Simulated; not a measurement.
# Run report: GeSe, geometry relaxation (part 1 of 2)

System: GeSe (slab, 4 atoms in the cell).
Method: DFT PBE+D3(BJ), scalar-relativistic, plane waves, PAW, no spin polarisation.

The structure derives from an entry of the Crystallography Open Database. It belongs to a series of runs on one base structure; here: strain along y +0.050, atoms relaxed. Figures and captions count atoms from 1; the log counts them from 0 in places.

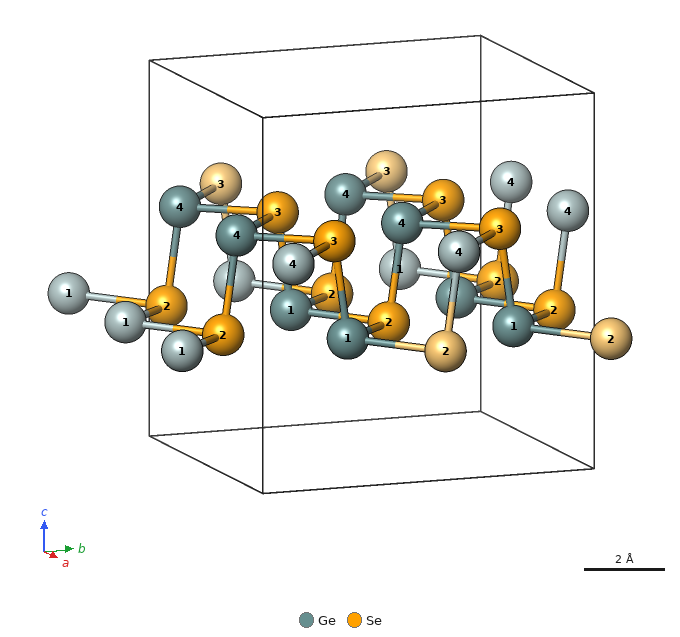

Fig. 1: The input geometry (ball-and-stick view of the 2 × 2 repeat of the cell, with the vacuum cut short, seen slightly off an axis; neighbours outside the cell are drawn fainter; atoms are numbered from 1 in the order of the input). An atom can appear more than once, as a periodic image.

Input file:
```yaml
crystal:
  lattice:
    - [3.9627013061, 0.0, 0.0]
    - [0.0, 4.4453869401, 0.0]
    - [0.0, 0.0, 31.5581319993]
  atoms:
    - { symbol: Ge, position: [0.75, 0.5989681805, 0.4616089275] }
    - { symbol: Se, position: [0.25, 0.0174007189, 0.4587952116] }
    - { symbol: Se, position: [0.75, 0.5174007189, 0.5412047884] }
    - { symbol: Ge, position: [0.25, 0.0989681805, 0.5383910725] }
  periodic: [true, true, false]
basis:
  ecutwfc: 420
kpoints:
  mp_grid: { grid: [8, 6, 1] }
  band_path:
    path:
      - [0, 0, 0]
      - [0.5, 0, 0]
      - [0.5, 0.5, 0]
      - [0, 0.5, 0]
      - [0, 0, 0]
      - [0.5, 0.5, 0]
    npoints: 8
hamiltonian:
  xc: pbe
  dispersion: d3bj
scf:
  occupations: { method: gaussian, width: 0.02 }
output:
  forces: true
  stress: true
  eigenvalues: true
  write_density: true
  write_potential: true
  elf: true
  volumetric_format: npy
relax:
  adjacent_minimum: "off"
  f_tol: 0.01
  max_steps: 40
```

Machine: 2 threads of Intel Xeon @ 2.50GHz (Skylake/Cascade Lake), 192 GiB of memory available, shared host.

Launched with:
```bash
dft run input.yaml --threads 2 --pin off --max-ram 5120MiB --backend cpu --events-out ev --progress --plain --runs-dir out
```

What the program printed:
```
Warning: output.stress: scf.convergence.dr2_threshold = 1e-7 eV (the SCF's general default) is looser than the 4e-10 eV advised for a printed stress (1e-10 eV for each atom of the cell: 4). What an SCF threshold leaves in a stress goes as its square root, and in the free energy as the threshold itself, and one threshold admits the most on a small cell: of the crystals measured, under no hybrid functional and no lock of the moments, on runs that ended without the residual-converged pass, on stresses that held no estimate of that error, the worst erred by over 100 MPa in a component at 1e-7 eV an atom and by under 5 at 1e-10. Every solve of this run answers to scf.convergence.dr2_threshold, and the tensor of one is reported: a single SCF on the reported geometry and on this run's grids (its basis.xc_grid and basis.ecutrho_ratio typed), with scf.convergence.dr2_threshold at 4e-10 eV or tighter, prints it and tightens no other solve. Else set scf.convergence.dr2_threshold to 4e-10 eV or tighter. The threshold is an SCF's pass mark: one that does not reach it within its budget of iterations ends unconverged, or closes short of it on a stop that the run arms, and scf.convergence.dr2_threshold's page says what that costs each kind of run
Engine: dft, x86_64-unknown-linux-gnu
Pseudopotentials: kind: paw
Pseudopotential: Ge, paw, valence charge 14, recommended cutoff 420 eV (normal), Ge.paw
Pseudopotential: Se, paw, valence charge 16, recommended cutoff 420 eV (normal), Se.paw
Functional definition: PBE
  parameter kappa = 0.804
  parameter beta = 0.06672455060314922
  exchange = pbe_x(kappa = kappa, mu = beta*pi^2/3)
  correlation = pbe_c(beta = beta)
Crystal: 4 atoms, lattice volume = 555.920 Å³
Basis set: ecut = 420 eV, 10883 PW (Γ), exchange–correlation on 54×60×432 points (8 copies of the dense FFT grid, shifted against one another)
Bands: 36, of which v1, the nominal top of the filled ones, is band 30 counted from 1 (29 counted from 0)
Symmetry: 4 space group operations
Space group: Pmn21 (ITA 31), of the structure as read, at distance tolerance 8.2e-5 Å
k-points: 20 of 48 (time reversal used)
Non-local potential: Ge, projectors of the file, l = 0: 2, l = 1: 2, l = 2: 3, l = 3: 1
Non-local potential: Se, projectors of the file, l = 0: 2, l = 1: 2, l = 2: 3, l = 3: 1
PAW form: soft (Blöchl's): semilocal exchange-correlation on the pseudo side does not see the compensation charge
PAW one-centre angular grid: Ge, 590 points (default); XC on 64 Gauss nodes
PAW one-centre angular grid: Se, 590 points (default); XC on 64 Gauss nodes
Initial density: superposition of atomic densities (neutral atoms: chi_scale 0, normalization atom), corrected by the library's trained network
Initial wavefunctions: pseudopotential atomic-orbital guess
Functional: x = pbe(κ = 0.804, μ = 0.2195149727645171), c = pbe(β = 0.06672455060314922)
SCF iter   1: F=—  HF=-19529.806888 eV  |F-HF|=—  |Δ(HF+E_count)|=         —  Δρ=9.18e-4  dr2=1.66e-2  ethr=1.77e-3  ⟨swp⟩=10.8  Hψ=3523  notcnv=0
preconditioner: auto → Resta (q_TF=auto, 1.883 Å⁻¹)  ε∞=1.7  [insulator: Δε(μ)=1.202 eV  Ē_g=8.673 eV  σ=0.020 eV  W_gap=1.00  n_scr=66 (ndim 8)  ℏωp=7.0 eV  f_vac=0.789  D(μ)=0.00/eV (n_scr^D=0)  ε∞_Penn≈1.7  vacuum switching on, ρ_ref=5.5e-3 e/Å³]
SCF iter   2: F=—  HF=-19529.800147 eV  |F-HF|=—  |Δ(HF+E_count)|=   6.74e-3  Δρ=4.56e-4  dr2=2.07e-3  ethr=2.77e-5  ⟨swp⟩=4.5  Hψ=1683  notcnv=0  defer=36
SCF iter   3: F=—  HF=-19529.800437 eV  |F-HF|=—  |Δ(HF+E_count)|=   2.90e-4  Δρ=1.50e-4  dr2=3.58e-4  ethr=3.44e-6  ⟨swp⟩=2.5  Hψ=1114  notcnv=0  defer=36
SCF iter   4: F=—  HF=-19529.800578 eV  |F-HF|=—  |Δ(HF+E_count)|=   1.41e-4  Δρ=5.19e-5  dr2=2.57e-5  ethr=5.96e-7  ⟨swp⟩=2.6  Hψ=940  notcnv=0  defer=36
SCF iter   5: F=—  HF=-19529.800586 eV  |F-HF|=—  |Δ(HF+E_count)|=   7.77e-6  Δρ=2.60e-5  dr2=4.53e-6  ethr=4.28e-8  ⟨swp⟩=3.8  Hψ=1492  notcnv=0  defer=36
SCF iter   6: F=-19529.800589 eV  HF=-19529.800588 eV  |F-HF|=8.66e-7  |Δ(HF+E_count)|=   1.79e-6  Δρ=5.88e-6  dr2=2.00e-7  ethr=4.17e-9  ⟨swp⟩=22.1  Hψ=7583  notcnv=0
SCF 1 converged in 6 iterations: F = -19529.800589 eV  dr2 = 2.00e-7
  greatest PAW one-centre occupation: 1.000 electrons in one spin orbital (limit 2), on the Se atom at site 2 (counted from 0), in its partial waves of l = 2
relax step   1: F+E_penalty+E_count = -19529.80058865 eV  Δ(F+E_penalty+E_count) = +0.000e0 eV  max|allowed force component| = 2.565e-1 eV/Å  Δτ_max = 0.0000 Å  (6 SCF iters, dr2 threshold 2.50e-6 eV, accepted)
Initial density: handed on by an earlier stage of this run
Initial wavefunctions: those handed on with the density
iter 1 solved again at ethr=3.67e-5 eV; its pass at ethr=3.10e-3 eV (dr2=2.20e-2 eV) is discarded
SCF iter   1: F=—  HF=-19529.834715 eV  |F-HF|=—  |Δ(HF+E_count)|=         —  Δρ=1.57e-3  dr2=2.24e-2  ethr=3.67e-5  ⟨swp⟩=3.0  Hψ=2626  notcnv=0  defer=37
preconditioner: auto → Resta (q_TF=auto, 1.883 Å⁻¹)  ε∞=1.6  [insulator: Δε(μ)=1.446 eV  Ē_g=8.807 eV  σ=0.020 eV  W_gap=1.00  n_scr=66 (ndim 8)  ℏωp=7.0 eV  f_vac=0.793  D(μ)=0.00/eV (n_scr^D=0)  ε∞_Penn≈1.6  vacuum switching on, ρ_ref=5.6e-3 e/Å³]
SCF iter   2: F=—  HF=-19529.829314 eV  |F-HF|=—  |Δ(HF+E_count)|=   5.40e-3  Δρ=6.90e-4  dr2=2.23e-3  ethr=3.67e-5  ⟨swp⟩=3.0  Hψ=1030  notcnv=0  defer=37
SCF iter   3: F=—  HF=-19529.829022 eV  |F-HF|=—  |Δ(HF+E_count)|=   2.92e-4  Δρ=3.01e-4  dr2=4.86e-4  ethr=3.72e-6  ⟨swp⟩=3.8  Hψ=1557  notcnv=0  defer=37
SCF iter   4: F=—  HF=-19529.829020 eV  |F-HF|=—  |Δ(HF+E_count)|=   2.10e-6  Δρ=6.41e-5  dr2=2.24e-5  ethr=8.10e-7  ⟨swp⟩=2.5  Hψ=944  notcnv=0  defer=37
SCF iter   5: F=-19529.829026 eV  HF=-19529.829025 eV  |F-HF|=6.30e-7  |Δ(HF+E_count)|=   5.15e-6  Δρ=1.53e-5  dr2=1.51e-6  ethr=6.86e-9  ⟨swp⟩=23.9  Hψ=8083  notcnv=0
SCF 2 converged in 5 iterations: F = -19529.829026 eV  dr2 = 1.51e-6
  greatest PAW one-centre occupation: 1.000 electrons in one spin orbital (limit 2), on the Se atom at site 1 (counted from 0), in its partial waves of l = 2
relax step   2: F+E_penalty+E_count = -19529.82902599 eV  Δ(F+E_penalty+E_count) = -2.844e-2 eV  max|allowed force component| = 1.364e-1 eV/Å  Δτ_max = 0.0597 Å  (5 SCF iters, dr2 threshold 4.11e-6 eV, accepted)
SCF iter   1: F=—  HF=-19529.832116 eV  |F-HF|=—  |Δ(HF+E_count)|=         —  Δρ=1.01e-3  dr2=4.36e-3  ethr=2.07e-4  ⟨swp⟩=4.3  Hψ=1534  notcnv=0  defer=36
preconditioner: auto → Resta (q_TF=auto, 1.883 Å⁻¹)  ε∞=1.6  [insulator: Δε(μ)=1.477 eV  Ē_g=8.812 eV  σ=0.020 eV  W_gap=1.00  n_scr=66 (ndim 8)  ℏωp=7.0 eV  f_vac=0.792  D(μ)=0.00/eV (n_scr^D=0)  ε∞_Penn≈1.6  vacuum switching on, ρ_ref=5.6e-3 e/Å³]
SCF iter   2: F=—  HF=-19529.831572 eV  |F-HF|=—  |Δ(HF+E_count)|=   5.44e-4  Δρ=5.40e-4  dr2=8.89e-4  ethr=7.27e-6  ⟨swp⟩=3.5  Hψ=1418  notcnv=0  defer=36
SCF iter   3: F=—  HF=-19529.831626 eV  |F-HF|=—  |Δ(HF+E_count)|=   5.41e-5  Δρ=1.73e-4  dr2=1.64e-4  ethr=1.48e-6  ⟨swp⟩=3.0  Hψ=1222  notcnv=0  defer=36
SCF iter   4: F=—  HF=-19529.831604 eV  |F-HF|=—  |Δ(HF+E_count)|=   2.19e-5  Δρ=2.74e-5  dr2=3.58e-6  ethr=2.73e-7  ⟨swp⟩=3.5  Hψ=1428  notcnv=0  defer=36
SCF iter   5: F=-19529.831605 eV  HF=-19529.831605 eV  |F-HF|=1.67e-7  |Δ(HF+E_count)|=   7.02e-7  Δρ=8.89e-6  dr2=4.29e-7  ethr=1.94e-9  ⟨swp⟩=23.2  Hψ=7803  notcnv=0
SCF 3 converged in 5 iterations: F = -19529.831605 eV  dr2 = 4.29e-7
relax step   3: F+E_penalty+E_count = -19529.83160474 eV  Δ(F+E_penalty+E_count) = -2.579e-3 eV  max|allowed force component| = 5.896e-2 eV/Å  Δτ_max = 0.0468 Å  (5 SCF iters, dr2 threshold 1.16e-6 eV, accepted)
SCF iter   1: F=—  HF=-19529.832842 eV  |F-HF|=—  |Δ(HF+E_count)|=         —  Δρ=4.05e-4  dr2=6.91e-4  ethr=1.07e-5  ⟨swp⟩=3.9  Hψ=1486  notcnv=0  defer=36
preconditioner: auto → Resta (q_TF=auto, 1.883 Å⁻¹)  ε∞=1.6  [insulator: Δε(μ)=1.471 eV  Ē_g=8.797 eV  σ=0.020 eV  W_gap=1.00  n_scr=66 (ndim 8)  ℏωp=7.0 eV  f_vac=0.792  D(μ)=0.00/eV (n_scr^D=0)  ε∞_Penn≈1.6  vacuum switching on, ρ_ref=5.6e-3 e/Å³]
SCF iter   2: F=—  HF=-19529.832751 eV  |F-HF|=—  |Δ(HF+E_count)|=   9.11e-5  Δρ=2.05e-4  dr2=1.42e-4  ethr=1.15e-6  ⟨swp⟩=2.2  Hψ=1046  notcnv=0  defer=36
SCF iter   3: F=—  HF=-19529.832776 eV  |F-HF|=—  |Δ(HF+E_count)|=   2.51e-5  Δρ=5.00e-5  dr2=3.36e-5  ethr=2.37e-7  ⟨swp⟩=2.8  Hψ=954  notcnv=0  defer=36
iter 4 did not close the SCF: its close was put off until two iterations running show no level that it waits for move by more than its bar (scf_convergence_deferred on its scf_iter line)
SCF iter   4: F=-19529.832768 eV  HF=-19529.832768 eV  |F-HF|=2.79e-7  |Δ(HF+E_count)|=   7.64e-6  Δρ=9.79e-6  dr2=2.94e-7  ethr=1.08e-9  ⟨swp⟩=20.8  Hψ=7440  notcnv=0
SCF iter   5: F=-19529.832768 eV  HF=-19529.832768 eV  |F-HF|=1.34e-8  |Δ(HF+E_count)|=   2.87e-7  Δρ=3.02e-6  dr2=5.29e-8  ethr=4.89e-10  ⟨swp⟩=10.2  Hψ=5367  notcnv=0
SCF 4 converged in 5 iterations: F = -19529.832768 eV  dr2 = 5.29e-8
relax step   4: F+E_penalty+E_count = -19529.83276837 eV  Δ(F+E_penalty+E_count) = -1.164e-3 eV  max|allowed force component| = 1.373e-2 eV/Å  Δτ_max = 0.0182 Å  (5 SCF iters, dr2 threshold 6.50e-7 eV, accepted)
SCF iter   1: F=—  HF=-19529.832848 eV  |F-HF|=—  |Δ(HF+E_count)|=         —  Δρ=4.76e-5  dr2=1.14e-5  ethr=1.37e-7  ⟨swp⟩=3.4  Hψ=1698  notcnv=0  defer=35
preconditioner: auto → Resta (q_TF=auto, 1.883 Å⁻¹)  ε∞=1.6  [insulator: Δε(μ)=1.479 eV  Ē_g=8.795 eV  σ=0.020 eV  W_gap=1.00  n_scr=66 (ndim 8)  ℏωp=7.0 eV  f_vac=0.792  D(μ)=0.00/eV (n_scr^D=0)  ε∞_Penn≈1.6  vacuum switching on, ρ_ref=5.6e-3 e/Å³]
SCF iter   2: F=—  HF=-19529.832815 eV  |F-HF|=—  |Δ(HF+E_count)|=   3.29e-5  Δρ=2.23e-5  dr2=2.12e-6  ethr=1.90e-8  ⟨swp⟩=2.0  Hψ=992  notcnv=0  defer=35
SCF iter   3: F=—  HF=-19529.832815 eV  |F-HF|=—  |Δ(HF+E_count)|=   8.36e-8  Δρ=3.85e-6  dr2=1.65e-7  ethr=3.53e-9  ⟨swp⟩=3.1  Hψ=1167  notcnv=0  defer=35
SCF iter   4: F=-19529.832815 eV  HF=-19529.832815 eV  |F-HF|=1.21e-8  |Δ(HF+E_count)|=   7.75e-9  Δρ=1.26e-6  dr2=6.62e-9  ethr=1.67e-10  ⟨swp⟩=17.3  Hψ=5774  notcnv=0
SCF 5 converged in 4 iterations: F = -19529.832815 eV  dr2 = 6.62e-9
relax step   5: F+E_penalty+E_count = -19529.83281472 eV  Δ(F+E_penalty+E_count) = -4.634e-5 eV  max|allowed force component| = 2.228e-4 eV/Å  Δτ_max = 0.0022 Å  (4 SCF iters, accepted)
```

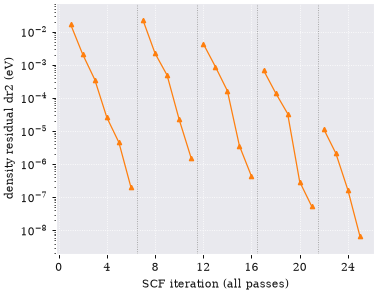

Fig. 2: Convergence of the self-consistent field: density residual dr2 against the SCF iteration. The dotted lines part the SCF passes of the relaxation: geometry steps, rejected trials and re-solves on a re-selected basis. The 5 passes take 4 to 6 iterations each, 25 in all.

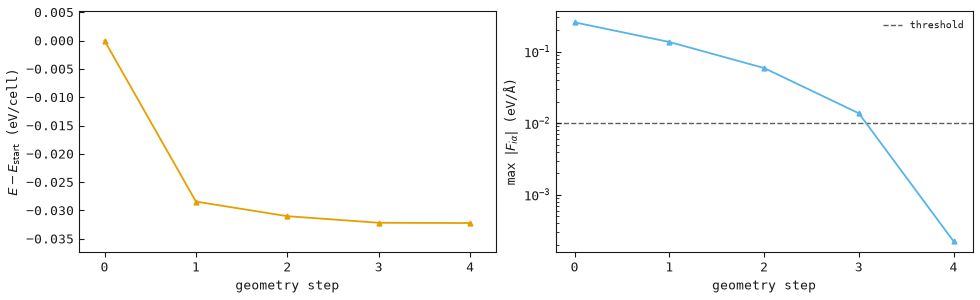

Fig. 3: Progress of the relaxation, step by step (the first geometry is step 0 here and step 1 in the log).

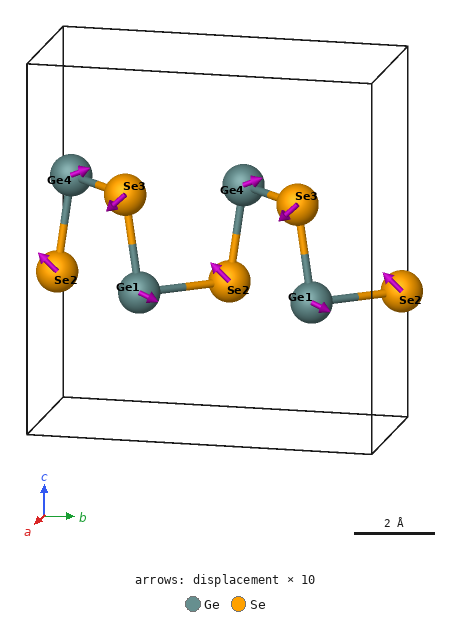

Fig. 4: The starting structure with the displacements as pink arrows, magnified 10 times (ball-and-stick view of the 1 × 2 repeat of the cell, with the vacuum cut short, seen slightly off an axis). The energy falls by 32.2 meV per cell of the calculation in 4 geometry steps. Largest force component: 0.26 eV/Å at the start, 0.00022 eV/Å at the end. The largest moves, 0.068 Å, are those of Se2 and Se3. By element the largest moves are Se 0.068 Å, Ge 0.054 Å. The cell doesn't change. Among the contacts that change: Ge1–Se2 2.719 → 2.650 Å, Ge1–Se3 2.538 → 2.530 Å. Among the angles that change: Se2–Ge1–Se2 93.6° → 96.8°, Ge1–Se3–Ge4 93.8° → 96.5°. (Atoms are counted from 1 in the order of the input.)

Time and hardware: the PBE+D3(BJ) relaxation behind this (4 atoms in its input) took 2.4 min of wall time on 2 threads of Intel Xeon Platinum 8259CL (Skylake/Cascade Lake). The machine was shared, so the time is rough. The program was a development build.
